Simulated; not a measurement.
## Quasiparticle gap of WS2 (layers cut from the bulk crystal)

How far does one-shot GW move the PBE gap of WS2 (layers cut from the bulk crystal)?

Method: PBE, then G0W0 on it, plane waves, PAW.

## Step 1: Set-up

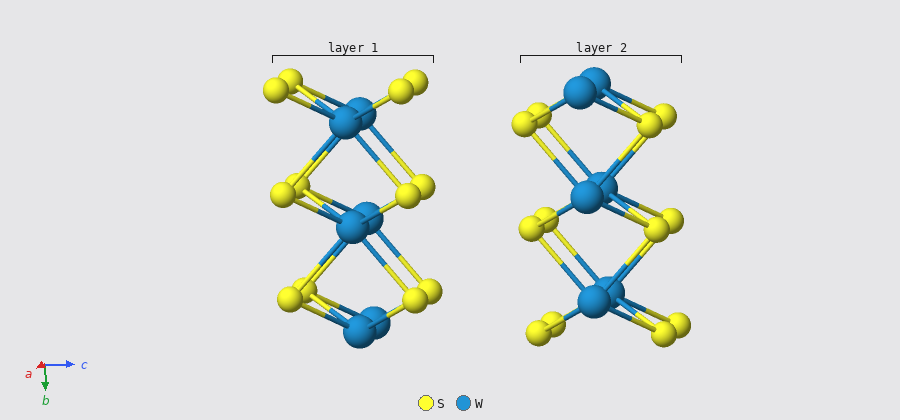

The starting structure, seen from the side, with the c axis across the page (sulfur yellow, tungsten blue). 2×3×1 cells are drawn.

The cell holds 6 atoms: 4 S and 2 W. Cell: a = 3.157 Å, b = 3.157 Å, c = 41.700 Å, α = 90.0°, β = 90.0°, γ = 120.0°. It derives from WS2. Regions: layer 1, 3 atoms (2 S and 1 W); layer 2, 3 atoms (2 S and 1 W). Vacuum lies along c.

As a file:

```cif
data_structure
_symmetry_space_group_name_H-M 'P 1'
_symmetry_Int_Tables_number 1
_cell_length_a 3.1571
_cell_length_b 3.1571
_cell_length_c 41.7000
_cell_angle_alpha 90.000
_cell_angle_beta 90.000
_cell_angle_gamma 120.000
_cell_volume 359.95
loop_
_atom_site_label
_atom_site_type_symbol
_atom_site_fract_x
_atom_site_fract_y
_atom_site_fract_z
_atom_site_occupancy
S1 S 0.66667 0.33333 0.38926 1
W2 W 0.33333 0.66667 0.42706 1
S3 S 0.66667 0.33333 0.46482 1
S4 S 0.33333 0.66667 0.53518 1
W5 W 0.66667 0.33333 0.57294 1
S6 S 0.33333 0.66667 0.61074 1
```

The structure was relaxed with PBE-D3(BJ). The runs that relaxed it are not among those shown. Spin-orbit coupling is left out unless a step names it. The Coulomb interaction is cut off across the vacuum.

## Step 2: Bands along the symmetry lines

Levels along a band path and on the mesh show where this functional puts the band edges.

This step: DFT, PBE, plane waves, PAW; PAW set soft_1.

input.yaml reads:

```yaml
crystal:
  lattice:
    - [3.1571023011, 0.0, 0.0]
    - [-1.5785511505, 2.7341307951, 0.0]
    - [0.0, 0.0, 41.7]
  atoms:
    - { symbol: S, position: [0.6666666667, 0.3333333333, 0.3892577191] }
    - { symbol: W, position: [0.3333333333, 0.6666666667, 0.4270625379] }
    - { symbol: S, position: [0.6666666667, 0.3333333333, 0.4648236041] }
    - { symbol: S, position: [0.3333333333, 0.6666666667, 0.5351763959] }
    - { symbol: W, position: [0.6666666667, 0.3333333333, 0.5729374621] }
    - { symbol: S, position: [0.3333333333, 0.6666666667, 0.6107422809] }
  periodic: [true, true, false]
kpoints:
  mp_grid: { grid: [9, 9, 1] }
  band_path:
    path:
      - [0, 0, 0]
      - [0.5, 0, 0]
      - [0.3333333333333, 0.3333333333333, 0]
      - [0, 0, 0]
    npoints: 10
hamiltonian:
  xc: pbe
  pseudopotentials: { kind: paw, paw: { folder: soft_1 } }
scf:
  occupations: { method: fermi_dirac, width: 0.02 }
  n_extra_bands: 6
output:
  eigenvalues: true
  write_density: true
  write_potential: true
  elf: true
  volumetric_format: npy
```

The run is started by

```sh
$ dft run input.yaml --threads 2 --pin off --max-ram 73728MiB --backend cuda --events-out ev --progress --plain --runs-dir out --devices 1 --max-vram 13GiB
```

Numbers of over 12 decimals in the logs are rounded to 6 here.

The log of the run:

```text
scf.n_extra_bands = 6 over 26 filled bands (N_el = 52.0): the run solves 32 bands
GPUs: using 1 of 1 available (devices: 1).
Engine: dft, x86_64-unknown-linux-gnu
Pseudopotentials: kind: paw
Pseudopotential: S, paw, valence charge 6, recommended cutoff 420 eV (normal), soft_1/S.paw
Pseudopotential: W, paw, valence charge 14, recommended cutoff 420 eV (normal), soft_1/W.paw
Functional definition: PBE
  parameter kappa = 0.804
  parameter beta = 0.066725
  exchange = pbe_x(kappa = kappa, mu = beta*pi^2/3)
  correlation = pbe_c(beta = beta)
device memory: the entry about to start is reckoned to put 3.0 GiB on a device that reports 38.9 GiB free (of which the cap on the GPU budget leaves the run 13.0 GiB)
GPU FFT provider: cuFFT
GPU libraries: cuBLAS 13.8.2, cuFFT 12.4.0, cuSOLVER 12.3.4
Crystal: 6 atoms, lattice volume = 359.952 Å³
Basis set: ecut = 420 eV, 6919 PW (Γ)
Bands: 32, of which v1, the nominal top of the filled ones, is band 26 counted from 1 (25 counted from 0)
Symmetry: 12 space group operations
Space group: P-3m1 (ITA 164), of the structure as read, at distance tolerance 7.1e-5 Å
k-points: 12 of 81
Non-local potential: S, projectors of the file, l = 0: 2, l = 1: 2, l = 2: 1
Non-local potential: W, projectors of the file, l = 0: 3, l = 1: 2, l = 2: 2, l = 3: 1
PAW form: soft (Blöchl's): semilocal exchange-correlation on the pseudo side does not see the compensation charge
PAW one-centre angular grid: S, 110 points (default); XC on 64 Gauss nodes
PAW one-centre angular grid: W, 590 points (default); XC on 64 Gauss nodes
Initial density: superposition of atomic densities (neutral atoms: chi_scale 0, normalization atom)
Initial wavefunctions: pseudopotential atomic-orbital guess
GPU buffer pool allocated for 165888 grid points (all kernels)
GPU transforms: local potential and band sums: pruned to the plane-wave sphere, on 24×24×288
Functional: x = pbe(κ = 0.804, μ = 0.219515), c = pbe(β = 0.066725)
SCF iter   1: F=—  HF=-24385.791093 eV  |F-HF|=—  |Δ(HF+E_count)|=         —  Δρ=2.55e-2  dr2=2.65e0  ethr=3.10e-3  ⟨swp⟩=16.4  Hψ=3284  notcnv=0
preconditioner: auto → Resta (q_TF=auto, 1.976 Å⁻¹)  ε∞=2.8  [insulator: Δε(μ)=1.443 eV  Ē_g=8.745 eV  σ=0.020 eV  W_gap=1.00  n_scr=26 (ndim 8)  ℏωp=11.7 eV  f_vac=0.687  D(μ)=0.00/eV (n_scr^D=0)  ε∞_Penn≈2.8  vacuum switching on, ρ_ref=5.5e-3 e/Å³]
SCF iter   2: F=—  HF=-24385.088144 eV  |F-HF|=—  |Δ(HF+E_count)|=   7.03e-1  Δρ=1.08e-2  dr2=6.13e-1  ethr=3.10e-3  ⟨swp⟩=4.2  Hψ=1081  notcnv=0
SCF iter   3: F=—  HF=-24385.014275 eV  |F-HF|=—  |Δ(HF+E_count)|=   7.39e-2  Δρ=6.41e-3  dr2=2.08e-1  ethr=1.18e-3  ⟨swp⟩=4.1  Hψ=827  notcnv=0
SCF iter   4: F=—  HF=-24384.980360 eV  |F-HF|=—  |Δ(HF+E_count)|=   3.39e-2  Δρ=1.89e-3  dr2=8.83e-3  ethr=4.00e-4  ⟨swp⟩=3.8  Hψ=893  notcnv=0
SCF iter   5: F=—  HF=-24384.981530 eV  |F-HF|=—  |Δ(HF+E_count)|=   1.17e-3  Δρ=4.47e-4  dr2=1.36e-3  ethr=1.70e-5  ⟨swp⟩=3.2  Hψ=966  notcnv=0
SCF iter   6: F=—  HF=-24384.981541 eV  |F-HF|=—  |Δ(HF+E_count)|=   1.10e-5  Δρ=1.55e-4  dr2=6.76e-4  ethr=2.61e-6  ⟨swp⟩=3.7  Hψ=867  notcnv=0
SCF iter   7: F=—  HF=-24384.981575 eV  |F-HF|=—  |Δ(HF+E_count)|=   3.39e-5  Δρ=1.02e-4  dr2=1.85e-4  ethr=1.30e-6  ⟨swp⟩=3.2  Hψ=653  notcnv=0
SCF iter   8: F=—  HF=-24384.981331 eV  |F-HF|=—  |Δ(HF+E_count)|=   2.44e-4  Δρ=4.46e-5  dr2=3.25e-5  ethr=3.55e-7  ⟨swp⟩=1.8  Hψ=488  notcnv=0
SCF iter   9: F=—  HF=-24384.981702 eV  |F-HF|=—  |Δ(HF+E_count)|=   3.71e-4  Δρ=7.37e-6  dr2=1.02e-6  ethr=6.25e-8  ⟨swp⟩=3.1  Hψ=683  notcnv=0
SCF iter  10: F=-24384.981702 eV  HF=-24384.981702 eV  |F-HF|=6.35e-8  |Δ(HF+E_count)|=   1.50e-8  Δρ=2.01e-6  dr2=8.34e-8  ethr=1.92e-10  ⟨swp⟩=5.5  Hψ=2031  notcnv=0
SCF 1 converged in 10 iterations: F = -24384.981702 eV  dr2 = 8.34e-8
  greatest PAW one-centre occupation: 0.999 electrons in one spin orbital (limit 2), on the W atom at site 4 (counted from 0), in its partial waves of l = 0
device memory: the entry about to start is reckoned to put 2.7 GiB on a device that reports 38.3 GiB free (of which the cap on the GPU budget leaves the run 13.0 GiB)
NSCF: frozen V_eff on 31 k-points
WARN: The output density's exchange-correlation potential varies sharply where the density is thin. Do not read a vacuum level from v_tot or v_xc, or from such a field of the output density. On a cell that repeats whose density bears no net charge and no dipole along the vacuum's axis use v_es (v_loc + v_h of the components); under efield.dipole_correction with no amplitude use v_es + v_field, which holds any externa [...]
SCF converged after 10 iterations
Free energy (F): -24384.981702 eV
Harris-Foulkes:  -24384.981702 eV  (|F-HF|=6.35e-8)
Internal energy: -24384.981702 eV  (E = F + TS)
E sigma→0 (E₀):  -24384.981702 eV
Fermi energy:    -4.565905 eV
--- Per-component energies (eV) ---
  E_band       = -1244.911046
  E_kinetic    = 1269.301423
  E_local      = -191946.070577  (includes V_loc(G=0)·N_el)
  E_nonlocal   = 87.687473
  E_hartree    = 95250.994799
  E_xc         = -892.229369
  E_vxc        = -795.319687  (∫ρ·V_xc dr)
  E_paw        = -19589.426267  (= ΣΔE_a)
  E_vpaw       = -362.554346  (= ΣTr[D̂ρ^β])
  E_aug_tail   = 0.000309  (compensation charges beyond the density's cutoff)
  E_ewald      = 91434.760507
  E_smearing   = -0.000000  (= −TS)
  E_closure    = 0.000000  (closes the sum)
  Σ components = -24384.981702   (vs F -24384.981702, Δ=0.00e0)
--- Band table (eV; the first three rows and the last of 12) ---
  k-point 0: bands = [... 22 lower, -7.2440, -7.2440, -6.0147, -5.2662, -2.7681, -2.7681, -2.7502, -2.7502, ... 2 higher]
  k-point 1: bands = [... 22 lower, -7.2043, -6.8469, -6.0608, -5.5699, -3.0839, -2.9688, -2.8912, -2.8677, ... 2 higher]
  k-point 2: bands = [... 22 lower, -7.4625, -7.0667, -6.4532, -6.3817, -3.5728, -3.1523, -3.1464, -3.0071, ... 2 higher]
  k-point 11: bands = [... 22 lower, -8.0860, -8.0860, -5.7589, -5.6389, -3.7599, -3.7599, -2.7652, -2.0900, ... 2 higher]
```

The job ended after 6.2 s (1 × NVIDIA H100 80GB HBM3 (shared by 6 runs) with 2 threads of AMD EPYC 7R13 (Zen 3), shared host; peak memory 1 GiB; 4.9 s of CPU time).

This step gave:

| Quantity | Value |
| --- | --- |
| filled bands | 26 |
| gap | 1.354 eV |
| valence top at | Γ |
| conduction bottom at | k = (0.167, 0.167, 0.000) |
| least direct gap | 1.879 eV |
| cell height | 41.70 Å |
| thickness between outer atoms | 9.236 Å |
| ionisation potential (top face) | 5.266 eV |
| electron affinity (top face) | 3.912 eV |

Over mesh and path the gap is 1.354 eV, from k = Γ to k = (0.167, 0.167, 0.000). The least direct gap found is 1.879 eV, at k = (0.333, 0.333, 0.000). On the 9×9×1 mesh alone the same run gives 1.451 eV, so that mesh misses an edge of PBE: 1.451 − 1.354 = +0.097 eV. The program's warnings for this run: xc potential rough in thin density.

Electronic bands along the path, in eV, zero at the top of the highest nominally filled band:

```csv
point,band 23,band 24,band 25,band 26,band 27,band 28,band 29,band 30
Γ,-1.98,-1.98,-0.75,0.00,2.50,2.50,2.52,2.52
M,-1.71,-1.59,-1.44,-1.34,2.53,2.55,2.88,3.04
K,-2.82,-2.82,-0.49,-0.37,1.51,1.51,2.50,3.18
Γ,-1.98,-1.98,-0.75,0.00,2.50,2.50,2.52,2.52
```

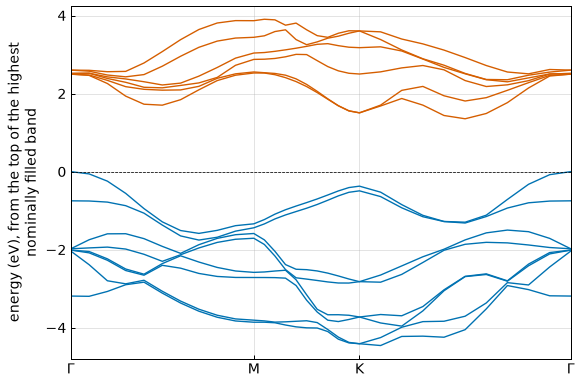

Electronic bands along the path; lines of filled and empty bands in two colours.

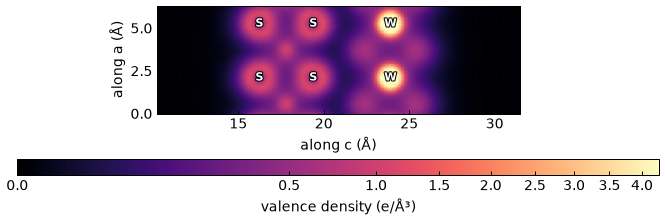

Valence density in the ca plane at fractional y = 0.333, with atoms of S and W within 0.2 Å of it. It is the smooth field of the valence electrons, not physical close to the nuclei. The colour scale is stretched toward low values. The far vacuum is left out of the map.

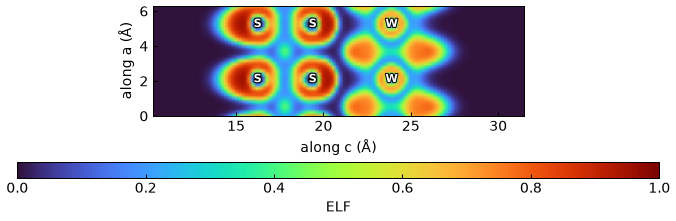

ELF in the ca plane at fractional y = 0.333, with atoms of S and W within 0.2 Å of it. It is the smooth field of the valence electrons, not physical close to the nuclei. The far vacuum is left out of the map.

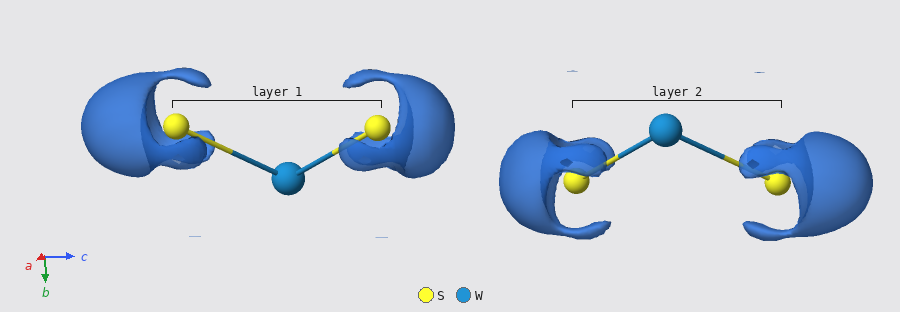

Surface of ELF = 0.85.

## Step 3: The quasiparticle correction

G0W0 replaces the xc potential by a self-energy built once from the orbitals of the start. Levels are corrected in the window of bands that the input names, at points of the mesh.

This step: G0W0 on PBE, plane waves, PAW; PAW set soft_1.

input.yaml, the sections that differ from step 2:

```yaml
kpoints:
  mp_grid: { grid: [9, 9, 1] }
scf:
  occupations: { method: fixed }
  convergence: { dr2_threshold: 1.0e-10 }
gw:
  n_empty_bands: 478
  ecut_chi: 70.0
  qp_bands: [v2, c2]
  qp_kpoints: band_edges
  screening: { model: contour_deformation }
# crystal, hamiltonian: as in step 2
# output: removed
```

The log of the run:

```text
GPUs: using 1 of 1 available (devices: 1).
[...]
GPU FFT provider: cuFFT
GPU libraries: cuBLAS 13.8.2, cuFFT 12.4.0, cuSOLVER 12.3.4
Crystal: 6 atoms, lattice volume = 359.952 Å³
Basis set: ecut = 420 eV, 6919 PW (Γ)
Bands: 32, of which v1, the nominal top of the filled ones, is band 26 counted from 1 (25 counted from 0)
Symmetry: 12 space group operations
[...]
k-points: 12 of 81
[...]
GPU buffer pool allocated for 165888 grid points (all kernels)
[...]
SCF iter   1: F=—  HF=-24385.790705 eV  |F-HF|=—  |Δ(HF+E_count)|=         —  Δρ=2.55e-2  dr2=2.64e0  ethr=3.10e-3  ⟨swp⟩=7.4  Hψ=2429  notcnv=0  defer=31
[...]
SCF iter  14: F=-24384.981702 eV  HF=-24384.981702 eV  |F-HF|=2.04e-10  |Δ(HF+E_count)|=  6.55e-11  Δρ=2.40e-8  dr2=3.23e-12  ethr=1.00e-12  ⟨swp⟩=12.9  Hψ=2086  notcnv=0
SCF 1 converged in 14 iterations: F = -24384.981702 eV  dr2 = 3.23e-12
[...]
NSCF: frozen V_eff on 12 k-points, pencils in batches of 32, up to order 128
the band table was solved once the SCF had ended and its energy, with any forces and stress, was formed, with the checks that follow a solve (2329 applications of the Hamiltonian). They found nothing against the state; the energy, forces and stress were not computed again (output.eigenvalues in the input reference)
[...]
NSCF: frozen V_eff on 12 k-points
G₀W₀ screening: q 1/12
[... further progress lines ...]
[...]
SCF converged after 14 iterations
Free energy (F): -24384.981702 eV
[...]
Internal energy: -24384.981702 eV  (E = F + TS)
E sigma→0 (E₀):  -24384.981702 eV
Fermi energy:    -5.266244 eV
[...]
--- Band table (eV; the first three rows and the last of 12) ---
  k-point 0: bands = [... 22 lower, -7.2440, -7.2440, -6.0147, -5.2662, -2.7681, -2.7681, -2.7502, -2.7502, ... 2 higher]
  k-point 1: bands = [... 22 lower, -7.2043, -6.8469, -6.0607, -5.5699, -3.0839, -2.9688, -2.8912, -2.8677, ... 2 higher]
  k-point 2: bands = [... 22 lower, -7.4625, -7.0667, -6.4532, -6.3817, -3.5728, -3.1523, -3.1464, -3.0071, ... 2 higher]
  k-point 11: bands = [... 22 lower, -8.0860, -8.0860, -5.7589, -5.6388, -3.7598, -3.7598, -2.7651, -2.0899, ... 2 higher]
--- G₀W₀: contour deformation, 7 samples at zero and on the imaginary axis and 2 off it, 81 q-points, 478 empty bands' worth ---
  eigenvalues of the whole cell's RPA ε∞ on this k-mesh (on a slab, of 1 + 4πα/V) = 1.2414, 4.7495, 4.7495; static W/v taken at q = 0 is 0.384884
  gw.qp_kpoints: band_edges: 9 of 12 stored k-points solved, in 1 pass; an edge of the gap read off the rows below is read off those points alone
    valence top: of the k-points left out ik 8 came nearest to being solved in a further pass, in band 26 (counted from 1, as in the quasiparticle table): it holds the edge there only if its correction is more favourable than any solved in that band by at least 0.943 eV; those differ by 0.084 eV
    conduction bottom: of the k-points left out ik 3 came nearest to being solved in a further pass, in band 27 (counted from 1, as in the quasiparticle table): it holds the edge there only if its correction is more favourable than any solved in that band by at least 0.542 eV; those differ by 0.160 eV
    ik  band        ε_KS         Σx   Σc(E_QP)       V_xc       Z   E_QP_lin       E_QP  E_QP is
     0    25     -6.0147   -18.2272     1.0452   -17.0117  0.7451    -6.1855    -6.1850  root
     0    26     -5.2662   -19.1057     0.7730   -18.2602  0.7503    -5.3387    -5.3386  root
     0    27     -2.7681   -13.7989    -3.9036   -18.3712  0.7476    -2.0891    -2.0995  root
     0    28     -2.7681   -13.7989    -3.9036   -18.3712  0.7476    -2.0891    -2.0995  root
     1    25     -6.0607   -18.5579     1.0904   -17.3122  0.7443    -6.2164    -6.2160  root
     1    26     -5.5699   -19.1536     0.9218   -18.1476  0.7486    -5.6541    -5.6540  root
     1    27     -3.0839   -13.4266    -3.6886   -17.6938  0.7443    -2.4976    -2.5053  root
     1    28     -2.9688   -13.4593    -3.7605   -17.8271  0.7441    -2.3527    -2.3615  root
     2    25     -6.4532   -18.9719     1.2762   -17.5553  0.7404    -6.5940    -6.5936  root
     2    26     -6.3817   -19.0508     1.2523   -17.6679  0.7419    -6.5126    -6.5123  root
     2    27     -3.5728   -13.0899    -3.6092   -17.2229  0.7531    -3.0436    -3.0491  root
     2    28     -3.1523   -13.3719    -3.7450   -17.6844  0.7469    -2.5773    -2.5848  root
     5    25     -6.2680   -19.0531     1.2096   -17.7070  0.7418    -6.4048    -6.4045  root
     5    26     -6.1219   -19.1858     1.1485   -17.9287  0.7443    -6.2306    -6.2303  root
     5    27     -3.6035   -13.1533    -3.5089   -17.1930  0.7528    -3.0672    -3.0727  root
     5    28     -3.2472   -13.4693    -3.6738   -17.7282  0.7475    -2.6546    -2.6621  root
     6    25     -6.6448   -19.3767     1.4189   -17.8248  0.7386    -6.7783    -6.7779  root
     6    26     -6.6009   -19.4243     1.3894   -17.9059  0.7389    -6.7302    -6.7298  root
     6    27     -3.8154   -13.2894    -3.5159   -17.3238  0.7557    -3.2920    -3.2969  root
     6    28     -3.3867   -13.7680    -3.7179   -18.0657  0.7489    -2.7998    -2.8070  root
     7    25     -6.5371   -18.8797     1.4551   -17.2499  0.7440    -6.7124    -6.7118  root
     7    26     -6.4611   -19.0727     1.3906   -17.5264  0.7441    -6.6172    -6.6168  root
     7    27     -3.3382   -14.1765    -3.8302   -18.5670  0.7489    -2.7712    -2.7779  root
     7    28     -2.9892   -14.7871    -3.9611   -19.3511  0.7415    -2.3774    -2.3864  root
     9    25     -6.4735   -19.2569     1.2673   -17.8662  0.7413    -6.5972    -6.5969  root
     9    26     -6.4521   -19.3033     1.2807   -17.9025  0.7417    -6.5724    -6.5722  root
     9    27     -3.6594   -13.4772    -3.5436   -17.5293  0.7556    -3.1460    -3.1509  root
     9    28     -3.1496   -13.8145    -3.7056   -18.0762  0.7478    -2.5865    -2.5935  root
    10    25     -6.1363   -18.6455     0.9295   -17.5886  0.7478    -6.2639    -6.2636  root
    10    26     -6.0208   -18.9098     0.8855   -17.9209  0.7483    -6.1243    -6.1241  root
    10    27     -3.3293   -15.5496    -3.7032   -19.8372  0.7451    -2.7376    -2.7449  root
    10    28     -3.2173   -15.8269    -3.7549   -20.1848  0.7431    -2.6062    -2.6144  root
    11    25     -5.7589   -18.6476     0.6023   -17.9458  0.7510    -5.8585    -5.8583  root
    11    26     -5.6388   -18.9187     0.5571   -18.2900  0.7510    -5.7104    -5.7104  root
    11    27     -3.7598   -15.8446    -3.4748   -19.9125  0.7512    -3.1603    -3.1667  root
    11    28     -3.7598   -15.8446    -3.4748   -19.9125  0.7512    -3.1603    -3.1667  root
```

Wall time 58 s (1 × NVIDIA H100 80GB HBM3 (shared by 6 runs) with 2 threads); peak memory 2.4 GiB; 92 s of CPU time.

Numbers from this step:

```yaml
bands_summed: 504
plane_waves_in_the_screening_matrix: 477
q_points_in_the_mesh: 81
g0w0_gap_over_the_corrected_points: 2.042 eV
k_of_the_valence_top: 0, 0, 0
k_of_the_conduction_bottom: 0.1111, 0.2222, 0
starting_gap_on_the_mesh: 1.451 eV
z_at_the_valence_top: 0.7503
z_at_the_conduction_bottom: 0.7557
least_direct_g0w0_gap_over_the_corrected_points: 2.544 eV
```

Over 9 of 12 irreducible mesh points the G0W0 gap is 2.042 eV, from k = Γ to k = (0.111, 0.222, 0.000). The PBE gap of this run on the mesh is 1.451 eV. The two states that bound the G0W0 gap lie that far apart at the start, so the correction of the gap is 2.042 − 1.451 = +0.591 eV.

Labels follow the order of the start: v1 is the top filled band, c1 the lowest empty one; levels that stay degenerate share a row, the window can cut a multiplet, doubted levels are not marked in this list, bands outside the window were not corrected, and the list may be a part of the corrected levels. Levels before and after the correction, in eV, zero at the valence-band top of each column:

```csv
,conduction bottom,valence top
Kohn-Sham,1.45,0.00
G0W0,2.04,0.00
```

```csv
,level,occupation,energy (eV)
Kohn-Sham,Γ v2,2,-0.748
Kohn-Sham,Γ v1,2,0.000
Kohn-Sham,Γ c1-c2,0,2.498
Kohn-Sham,(0.111 0.222 0) v2,2,-1.379
Kohn-Sham,(0.111 0.222 0) v1,2,-1.335
Kohn-Sham,(0.111 0.222 0) c1,0,1.451
Kohn-Sham,(0.111 0.222 0) c2,0,1.880
G0W0,Γ v2,2,-0.846
G0W0,Γ v1,2,0.000
G0W0,Γ c1-c2,0,3.239
G0W0,(0.111 0.222 0) v2,2,-1.439
G0W0,(0.111 0.222 0) v1,2,-1.391
G0W0,(0.111 0.222 0) c1,0,2.042
G0W0,(0.111 0.222 0) c2,0,2.532
```

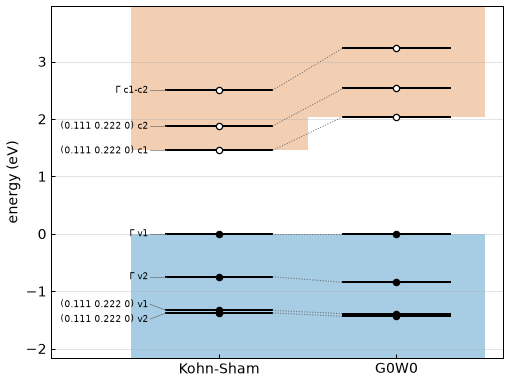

Levels before and after the correction. Shaded: valence and conduction bands. Filled marks are occupied levels, open marks empty ones.

The parts of the quasiparticle energy for the two states that bound the G0W0 gap, in eV on the run's own scale (QP = start + Σx + Σc − Vxc, with Σc at the quasiparticle energy):

```csv
edge,k,band,start,Σx,Σc,Vxc,Z,QP
valence top,Γ,26,−5.266,−19.106,0.773,−18.260,0.750,−5.339
conduction bottom,"(0.111, 0.222, 0.000)",27,−3.815,−13.289,−3.516,−17.324,0.756,−3.297
```

[end of part 1 of 2]

[Paths, hosts, dates, memory and timing lines, banners, echoed tables and standing remarks are left out of the program output.]

[Logs are printed without paths, hosts, clocks, repeated set-up lines and the standing remarks that a program may print on its own settings, such as how far it seeks lower states.]

[Runs of the session that timed out or met a known fault of the program may be left out.]

[Cells called generated may have been cut or substituted from an entry of the Crystallography Open Database or the Materials Project.]

[Hosts, paths, dates, database ids (printed as entryN), source tags and the programs' standing remarks are cut or masked in the printed files.]
